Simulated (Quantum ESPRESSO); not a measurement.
# Infrared spectrum of ZrO₂ from first principles

ZrO₂, cubic, space group Fm3̄m (No. 225), with a = 5.024 Å. The modes were computed with LDA in Quantum ESPRESSO (a plane-wave cutoff of 1252 eV and 8 × 8 × 8 k-points), at the computed lattice constants. Each line is drawn with a width of 12 cm⁻¹, chosen for the plot; the lines are those of transverse modes, and the longitudinal ones of polar modes lie higher.

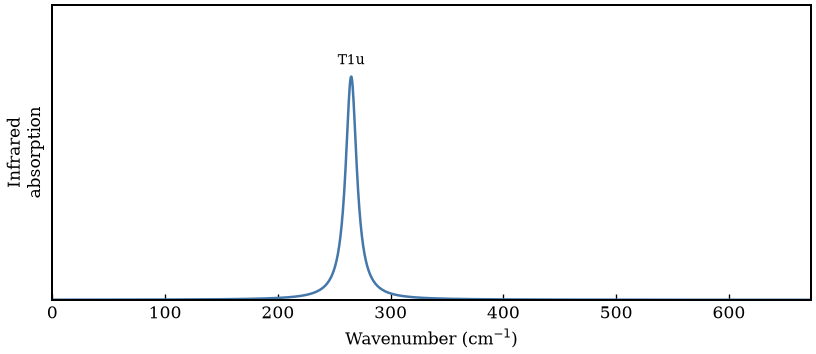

The primitive cell has three atoms, so there are 6 optical modes at the zone centre; they fall on two frequencies. Only the T1u mode at 265.0 cm⁻¹ shows in the infrared spectrum.

| frequency (cm⁻¹) | modes | symmetry | infrared (strongest = 100) |
| --- | --- | --- | --- |
| 265.0 | 3 | T1u | 100 |
| 582.8 | 3 | T2g | 0 |

Pure ZrO₂ takes this form only at high temperature.

Wall times in the study that this comes from, which may hold more runs than are used here (LDA, ZrO2, 3 atoms, k-mesh 8×8×8, cutoff 92 Ry), on shared hosts:

| program | run | hardware | wall time |
| --- | --- | --- | --- |
| Quantum ESPRESSO's pw.x | SCF | 4 MPI ranks of Intel Xeon at 2.60GHz (Ice Lake) | 10 s |
| Quantum ESPRESSO's ph.x | phonons by linear response | 4 MPI ranks of Intel Xeon at 2.60GHz (Ice Lake) | 3.4 min |
| Quantum ESPRESSO's dynmat.x | zone-centre modes, IR and Raman | 1 thread of Intel Xeon at 2.60GHz (Ice Lake) | 0.61 s |

Each time is that of one step. Some steps read the files of earlier runs, which need not all be listed here.

[This study's Quantum ESPRESSO runs used version 7.5.]
